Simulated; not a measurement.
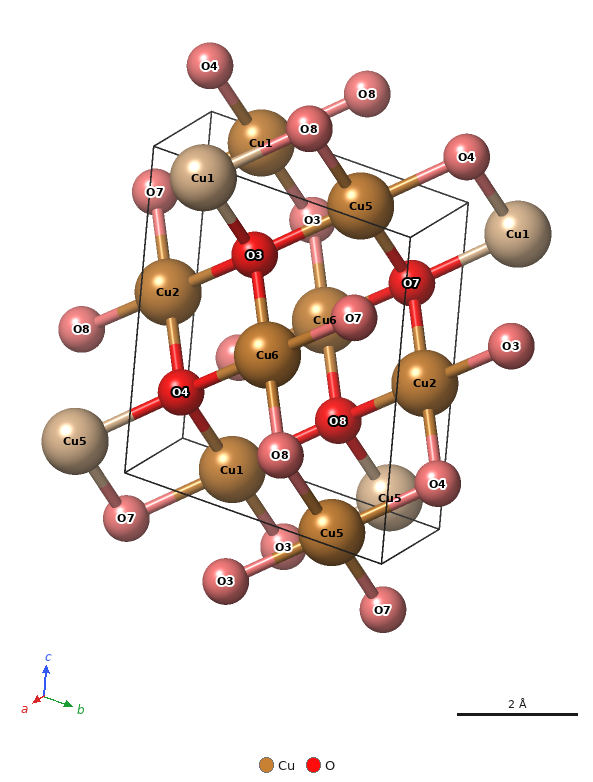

*The structure (ball-and-stick view of the reduced cell, seen slightly off an axis; neighbours outside the cell are drawn fainter; atoms are numbered from 1 in the order of the input). An atom can appear more than once, as a periodic image.*

# Run report: CuO, single-point calculation (part 1 of 2)

The run: single-point calculation of CuO (C2/c, 8 atoms in the cell). Method and program: DFT r2SCAN+U, scalar-relativistic, plane waves, PAW, Ueff = 1 eV on Cu atom 1 d; Ueff = 1 eV on Cu atom 2 d; Ueff = 1 eV on Cu atom 5 d; Ueff = 1 eV on Cu atom 6 d, spin-polarised.

The structure derives from an entry of the Crystallography Open Database. It belongs to a series of runs on one base structure; here: from atoms, default search. Figures and captions count atoms from 1; the log counts them from 0 in places.

**Input**
```yaml
crystal:
  lattice:
    - [1.49181976, -1.71129972, 5.05786919]
    - [1.49181976, 1.71129972, 5.05786919]
    - [-1.70005972, 0.0, 10.11573838]
  atoms:
    - { symbol: Cu, position: [0.0, 0.5, 0.75], spin: 1.0 }
    - { symbol: Cu, position: [0.5, 0.0, 0.0], spin: 1.0 }
    - { symbol: O, position: [0.5816, 0.4184, 0.625] }
    - { symbol: O, position: [0.4184, 0.5816, 0.875] }
    - { symbol: Cu, position: [0.0, 0.5, 0.25], spin: -1.0 }
    - { symbol: Cu, position: [0.5, 0.0, 0.5], spin: -1.0 }
    - { symbol: O, position: [0.5816, 0.4184, 0.125] }
    - { symbol: O, position: [0.4184, 0.5816, 0.375] }
basis:
  ecutwfc: 500
  ecutrho_ratio: 4
kpoints:
  mp_grid: { grid: [7, 7, 4] }
hamiltonian:
  xc: r2scan
  hubbard:
    sites:
      - { site: 0, l: d, u_eff: 1.0 }
      - { site: 1, l: d, u_eff: 1.0 }
      - { site: 4, l: d, u_eff: 1.0 }
      - { site: 5, l: d, u_eff: 1.0 }
scf:
  occupations: { method: gaussian, width: 0.05 }
output:
  forces: true
  stress: true
  eigenvalues: true
  populations: true
  hubbard:
    sites:
      - { site: 0, l: d }
      - { site: 1, l: d }
      - { site: 4, l: d }
      - { site: 5, l: d }
  write_density: true
  write_potential: true
  elf: true
  volumetric_format: npy
magnetization:
  spin_polarized: true
```

Launched with:
```bash
dft run input.yaml --threads 8 --pin off --max-ram 12288MiB --backend cpu --events-out ev --progress --plain --runs-dir out
```

**The program's output**
```
basis.fft_grid_basis auto: the FFT boxes are laid along the combinations [[1, -1, 0], [0, 1, 0], [-1, -1, 1]] of the cell's own vectors, 3.423, 5.544 and 4.684 Å long. The dense box has 25×45×36 points. Along the cell's own vectors, as sized, it would have 45×45×75, 3.75 times as many. Of the 2 symmetry operations that the crystal satisfies within crystal.symmetry.tolerance (time reversal apart; of a slab, those that keep its plane) the dense box along the cell's own vectors carries 2, and the one as laid loses 1 of those. basis.fft_grid_basis: typed keeps the cell's own vectors: state it where this run's energies or levels are differenced outside the engine with another run's, or held beside a run that keeps those vectors. Those combinations have planes normal to reciprocal vector 3, as the cell's own vectors have. Each planar average written beside output.write_density, output.write_potential has a row for each plane of the box: 36. The volumetric files lie along those combinations, not along the cell's own vectors: a cube or XSF file states them, and fields.json those of NumPy files.
Cu: projections on atomic orbitals take those of the free atom [Ne] 3s2 3p6 3d10 4s1, of charge +0.00 (hamiltonian.pseudopotentials.projection_atoms); the dataset's partial waves leave at most 2.0e-6 of an orbital's norm unspanned inside its sphere
O: projections on atomic orbitals take those of the free atom [He] 2s2 2p4, of charge +0.00 (hamiltonian.pseudopotentials.projection_atoms); the dataset's partial waves leave at most 1.9e-8 of an orbital's norm unspanned inside its sphere
Engine: dft, aarch64-unknown-linux-gnu
Pseudopotentials: kind: paw
Pseudopotential: Cu, paw, valence charge 19, recommended cutoff 500 eV (meta_gga), Cu.paw
Pseudopotential: O, paw, valence charge 6, recommended cutoff 500 eV (meta_gga), O.paw
Functional definition: r2SCAN
  parameter k0 = 0.174
  parameter k1 = 0.065
  parameter a1 = 4.9479
  exchange = r2scan_x(k0 = k0, k1 = k1, a1 = a1)
  correlation = r2scan_c
Crystal: 8 atoms, lattice volume = 81.080 Å³
Basis set: ecut = 500 eV, 2057 PW (Γ), FFT grids on a1−a2, a2, −a1−a2+a3, exchange–correlation on 100×180×144 points (64 copies of the dense FFT grid, shifted against one another)
Bands: 63, of which v1, the nominal top of the filled ones, is band 50 counted from 1 (49 counted from 0)
Symmetry: 2 space group operations
Space group: C2 (ITA 5), of the structure as read, at distance tolerance 4.3e-5 Å
Magnetic group: BNS 5.16 (UNI 23), of the structure as read, at distance tolerance 4.3e-5 Å
k-points: 60 of 196 (time reversal used)
Non-local potential: Cu, projectors of the file, l = 0: 3, l = 1: 2, l = 2: 3, l = 3: 1
Non-local potential: O, projectors of the file, l = 0: 2, l = 1: 2, l = 2: 1
PAW form: soft (Blöchl's): semilocal exchange-correlation on the pseudo side does not see the compensation charge
PAW frozen core: Cu, regenerated for the run's functional (the file was generated under x = pbe(κ = 0.804, μ = 0.2195149727645171), c = pbe(β = 0.06672455060314922))
PAW frozen core: O, regenerated for the run's functional (the file was generated under x = pbe(κ = 0.804, μ = 0.2195149727645171), c = pbe(β = 0.06672455060314922))
PAW one-centre angular grid: Cu, 590 points (default); XC on 160 Gauss nodes
PAW one-centre angular grid: O, 302 points (default); XC on 160 Gauss nodes
Initial density: superposition of atomic densities (chi_scale 0.1, normalization cell, long waves kept (reshape's long-wave potential 0.00 eV rms))
Starting moments: Σ|m| = 4 μB on 4 of 8 sites
Starting magnetic order: antiferromagnet; a translation exchanges its spin sublattices: spin-degenerate at every k-point
Initial wavefunctions: pseudopotential atomic-orbital guess
Functional: x = r2scan, c = r2scan; τ floored in thin density (d = 2e-4 eV/Å³)
the translation (0, 0, 0.5) carries every atom to within crystal.symmetry.tolerance of an atom of its element with the starting moment reversed, but both spin channels are solved: the dense FFT box has an odd point count along it
iter 1 solved again at ethr=1.15e-3 eV; its pass at ethr=3.10e-3 eV (dr2=1.15e0 eV) is discarded
SCF iter   1: F=—  HF=-28791.654746 eV  |F-HF|=—  |Δ(HF+E_count)|=         —  Δρ=7.59e-2 (↑7.59e-2 ↓7.59e-2)  dr2=1.15e0  dr2_τ=6.26e-2  dr2_m=3.57e0  M=-0.000 μB ∫|m|=1.600 μB  β_m=0.30  ethr=1.15e-3  ⟨swp⟩=1.7  Hψ=33055  notcnv=0
preconditioner: auto → Kerker (q_TF=auto, 2.825 Å⁻¹)  [metal: Δε(μ)=0.016 eV  Ē_g=13.993 eV  σ=0.050 eV  W_gap=0.18  n_scr=36 (ndim 8)  ℏωp=34.0 eV  f_vac=0.000  D(μ)=3.73/eV (n_scr^D=36)]
spin=Collinear: Kerker preconditioning applied to the charge; magnetization (m = ρ↑ − ρ↓) channel mixes plain (no charge-response kernel on spin).
SCF iter   2: F=—  HF=-28792.465124 eV  |F-HF|=—  |Δ(HF+E_count)|=   8.10e-1  Δρ=4.56e-2 (↑4.56e-2 ↓4.56e-2)  dr2=4.52e-1  dr2_τ=2.18e-2  dr2_m=1.17e0  M=0.000 μB ∫|m|=1.985 μB  β_m=0.30  ethr=1.15e-3  ⟨swp⟩=2.1  Hψ=11312  notcnv=0  κ⁻¹=1.0e0(r=1)
SCF iter   3: F=—  HF=-28793.023292 eV  |F-HF|=—  |Δ(HF+E_count)|=   5.58e-1  Δρ=3.05e-2 (↑3.05e-2 ↓3.05e-2)  dr2=3.67e-1  dr2_τ=1.04e-2  dr2_m=4.28e-1  M=0.000 μB ∫|m|=2.212 μB  β_m=0.30  ethr=4.52e-4  ⟨swp⟩=2.0  Hψ=9546  notcnv=0  defer=746  κ⁻¹=8.7e-3(r=2)
SCF iter   4: F=—  HF=-28793.588574 eV  |F-HF|=—  |Δ(HF+E_count)|=   5.65e-1  Δρ=1.44e-2 (↑1.44e-2 ↓1.44e-2)  dr2=2.31e-2  dr2_τ=3.73e-3  dr2_m=1.40e-1  M=-0.000 μB ∫|m|=2.434 μB  β_m=0.30  ethr=3.67e-4  ⟨swp⟩=3.0  Hψ=11944  notcnv=0  defer=748  κ⁻¹=2.1e-3(r=3)
SCF iter   5: F=—  HF=-28793.717203 eV  |F-HF|=—  |Δ(HF+E_count)|=   1.29e-1  Δρ=1.01e-2 (↑1.01e-2 ↓1.01e-2)  dr2=5.07e-2  dr2_τ=1.57e-3  dr2_m=6.19e-2  M=0.000 μB ∫|m|=2.651 μB  β_m=1.00  ethr=2.31e-5  ⟨swp⟩=2.0  Hψ=11582  notcnv=0  defer=756  κ⁻¹=3.9e-4(r=4)
SCF iter   6: F=—  HF=-28793.791010 eV  |F-HF|=—  |Δ(HF+E_count)|=   7.38e-2  Δρ=4.09e-3 (↑4.08e-3 ↓4.09e-3)  dr2=1.34e-2  dr2_τ=3.29e-4  dr2_m=5.57e-3  M=0.000 μB ∫|m|=2.808 μB  β_m=1.00  ethr=2.31e-5  ⟨swp⟩=2.0  Hψ=14238  notcnv=0  defer=772  κ⁻¹=9.1e-5(r=5)
SCF iter   7: F=—  HF=-28793.861025 eV  |F-HF|=—  |Δ(HF+E_count)|=   7.00e-2  Δρ=3.42e-3 (↑3.42e-3 ↓3.39e-3)  dr2=2.08e-3  dr2_τ=1.97e-4  dr2_m=7.87e-3  M=-0.000 μB ∫|m|=2.931 μB  β_m=1.00  ethr=1.34e-5  ⟨swp⟩=2.0  Hψ=14346  notcnv=0  defer=772  κ⁻¹=2.9e-5(r=6)
SCF iter   8: F=—  HF=-28793.902436 eV  |F-HF|=—  |Δ(HF+E_count)|=   4.14e-2  Δρ=2.83e-3 (↑2.83e-3 ↓2.82e-3)  dr2=7.47e-3  dr2_τ=7.34e-5  dr2_m=3.78e-3  M=-0.000 μB ∫|m|=3.009 μB  β_m=1.00  ethr=2.08e-6  ⟨swp⟩=2.0  Hψ=13198  notcnv=0  defer=772  κ⁻¹=5.1e-6(r=7)
SCF iter   9: F=—  HF=-28793.936395 eV  |F-HF|=—  |Δ(HF+E_count)|=   3.40e-2  Δρ=3.50e-3 (↑3.50e-3 ↓3.49e-3)  dr2=2.18e-2  dr2_τ=1.18e-4  dr2_m=2.96e-3  M=-0.000 μB ∫|m|=3.074 μB  β_m=1.00  ethr=2.08e-6  ⟨swp⟩=2.0  Hψ=10566  notcnv=0  defer=772  κ⁻¹=1.2e-6(r=8)
SCF iter  10: F=—  HF=-28793.958666 eV  |F-HF|=—  |Δ(HF+E_count)|=   2.23e-2  Δρ=3.40e-3 (↑3.40e-3 ↓3.40e-3)  dr2=2.54e-2  dr2_τ=8.16e-5  dr2_m=1.18e-3  M=0.000 μB ∫|m|=3.114 μB  β_m=1.00  ethr=2.08e-6  ⟨swp⟩=2.1  Hψ=12712  notcnv=0  defer=772  κ⁻¹=3.6e-7(r=8)
SCF iter  11: F=—  HF=-28793.976398 eV  |F-HF|=—  |Δ(HF+E_count)|=   1.77e-2  Δρ=3.51e-3 (↑3.50e-3 ↓3.51e-3)  dr2=2.77e-2  dr2_τ=7.79e-5  dr2_m=7.53e-4  M=0.000 μB ∫|m|=3.146 μB  β_m=0.30  ethr=2.08e-6  ⟨swp⟩=2.0  Hψ=10288  notcnv=0  defer=772
Mixer restart at iter 11: flushing history
spin-set hold released at iteration 11 (site moments contracting): the magnetisation degrees of freedom join the quasi-Newton model from the next iteration; the mixer history was flushed
SCF iter  12: F=—  HF=-28793.988757 eV  |F-HF|=—  |Δ(HF+E_count)|=   1.24e-2  Δρ=1.78e-3 (↑1.78e-3 ↓1.78e-3)  dr2=6.89e-3  dr2_τ=4.41e-5  dr2_m=5.34e-4  M=0.000 μB ∫|m|=3.153 μB  β_m=0.30  ethr=2.08e-6  ⟨swp⟩=2.0  Hψ=13228  notcnv=0  defer=772  κ⁻¹=1.0e0(r=1)
SCF iter  13: F=—  HF=-28794.001590 eV  |F-HF|=—  |Δ(HF+E_count)|=   1.28e-2  Δρ=1.53e-3 (↑1.52e-3 ↓1.53e-3)  dr2=2.77e-3  dr2_τ=1.66e-5  dr2_m=9.91e-4  M=0.000 μB ∫|m|=3.180 μB  β_m=0.30  ethr=2.08e-6  ⟨swp⟩=2.0  Hψ=12922  notcnv=0  defer=772  κ⁻¹=5.1e-2(r=2)
SCF iter  14: F=—  HF=-28794.004402 eV  |F-HF|=—  |Δ(HF+E_count)|=   2.81e-3  Δρ=1.39e-3 (↑1.39e-3 ↓1.39e-3)  dr2=1.65e-3  dr2_τ=1.45e-5  dr2_m=9.84e-4  M=0.000 μB ∫|m|=3.193 μB  β_m=0.30  ethr=2.08e-6  ⟨swp⟩=2.8  Hψ=12006  notcnv=0  defer=772  κ⁻¹=2.3e-3(r=3)
SCF iter  15: F=—  HF=-28794.005496 eV  |F-HF|=—  |Δ(HF+E_count)|=   1.09e-3  Δρ=4.30e-4 (↑4.29e-4 ↓4.30e-4)  dr2=9.59e-5  dr2_τ=2.55e-6  dr2_m=7.95e-5  M=0.000 μB ∫|m|=3.222 μB  β_m=0.30  ethr=1.65e-6  ⟨swp⟩=2.0  Hψ=13158  notcnv=0  defer=772  κ⁻¹=6.2e-4(r=4)
SCF iter  16: F=—  HF=-28794.005819 eV  |F-HF|=—  |Δ(HF+E_count)|=   3.23e-4  Δρ=2.33e-4 (↑2.33e-4 ↓2.33e-4)  dr2=6.27e-5  dr2_τ=4.96e-7  dr2_m=2.52e-6  M=0.000 μB ∫|m|=3.220 μB  β_m=0.30  ethr=9.59e-8  ⟨swp⟩=2.0  Hψ=13100  notcnv=0  defer=772  κ⁻¹=1.2e-4(r=5)
SCF iter  17: F=—  HF=-28794.005914 eV  |F-HF|=—  |Δ(HF+E_count)|=   9.57e-5  Δρ=1.13e-4 (↑1.13e-4 ↓1.12e-4)  dr2=1.53e-5  dr2_τ=1.32e-7  dr2_m=3.25e-6  M=0.000 μB ∫|m|=3.218 μB  β_m=0.30  ethr=6.27e-8  ⟨swp⟩=2.0  Hψ=12548  notcnv=0  defer=772  κ⁻¹=2.9e-5(r=6)
SCF iter  18: F=—  HF=-28794.005914 eV  |F-HF|=—  |Δ(HF+E_count)|=   6.95e-7  Δρ=5.30e-5 (↑5.27e-5 ↓5.30e-5)  dr2=4.59e-6  dr2_τ=3.25e-8  dr2_m=5.12e-7  M=0.000 μB ∫|m|=3.217 μB  β_m=0.30  ethr=1.53e-8  ⟨swp⟩=1.0  Hψ=6788  notcnv=0  defer=772  κ⁻¹=2.8e-5(r=7)
SCF iter  19: F=—  HF=-28794.005912 eV  |F-HF|=—  |Δ(HF+E_count)|=   1.75e-6  Δρ=1.83e-5 (↑1.81e-5 ↓1.83e-5)  dr2=3.69e-7  dr2_τ=4.94e-9  dr2_m=6.82e-8  M=0.000 μB ∫|m|=3.217 μB  β_m=0.30  ethr=4.59e-9  ⟨swp⟩=2.2  Hψ=10322  notcnv=0  defer=772  κ⁻¹=9.7e-7(r=8)
SCF iter  20: F=—  HF=-28794.005913 eV  |F-HF|=—  |Δ(HF+E_count)|=   1.39e-6  Δρ=1.08e-5 (↑1.08e-5 ↓1.05e-5)  dr2=1.89e-7  dr2_τ=1.26e-9  dr2_m=2.24e-9  M=0.000 μB ∫|m|=3.218 μB  β_m=0.30  ethr=3.69e-10  ⟨swp⟩=2.0  Hψ=12788  notcnv=0  defer=772  κ⁻¹=1.6e-6(r=8)
SCF iter  21: F=-28794.005913 eV  HF=-28794.005913 eV  |F-HF|=1.86e-8  |Δ(HF+E_count)|=   4.71e-8  Δρ=5.90e-6 (↑5.82e-6 ↓5.90e-6)  dr2=6.33e-8  dr2_τ=3.84e-10  dr2_m=1.57e-9  M=0.000 μB ∫|m|=3.218 μB  ethr=1.00e-10  ⟨swp⟩=10.9  Hψ=44100  notcnv=0
SCF 1 converged in 21 iterations: F = -28794.005913 eV  dr2 = 6.33e-8
  greatest PAW one-centre occupation: 1.000 electrons in one spin orbital (limit 2), on the Cu atom at site 1 (counted from 0), in its partial waves of l = 0
```

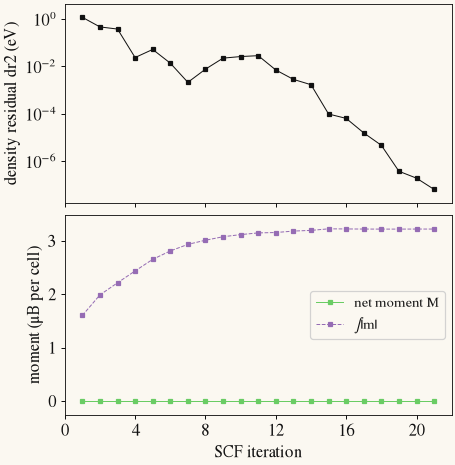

*Convergence of the self-consistent field: density residual dr2 and magnetic moment against the SCF iteration.*

The residual falls unevenly and jumps up by a factor of two or more 3 times on the way down. The net moment stays at 0.0 μB per cell.

```
this state was not tested for a lower state beside it, because the mixer in use, unlike msr1, does not test its closes by its own steps (another_mixer; see scf.mixing.algorithm and scf.lower_state_search)
SCF converged after 21 iterations
Magnetization: 0.0000 μB (50.0000 up, 50.0000 down)
Absolute magnetization: 3.1986 μB (∫|ρ↑−ρ↓|, with the PAW one-centre terms)
Spin contamination: 1.6983 ħ² per cell (⟨S²⟩ above its minimum at these occupations)
Per-site moments (μB) at R_I (Å): [(0.6116980875301055, 0.8046939874849355), (0.6116980875301057, 0.8046939874849357), (-4.092612992279577e-7, 0.8046939874849355), (0.014203238232368241, 0.8046939874849355), (-0.6116972201003832, 0.8046939874849355), (-0.6116972201003834, 0.8046939874849357), (-4.092612990182685e-7, 0.8046939874849355), (-0.014203931352258567, 0.8046939874849355)]
Free energy (F): -28794.005913 eV
Harris-Foulkes:  -28794.005913 eV  (|F-HF|=1.86e-8)
Internal energy: -28794.005913 eV  (E = F + TS)
E sigma→0 (E₀):  -28794.005913 eV
Fermi energy:    11.933779 eV
```

The run behind this (8 atoms in its input) took 35 s of wall time on 8 threads of Arm Neoverse V2, with a peak memory of 1.2 GiB. The host was shared, and the program was a development build.
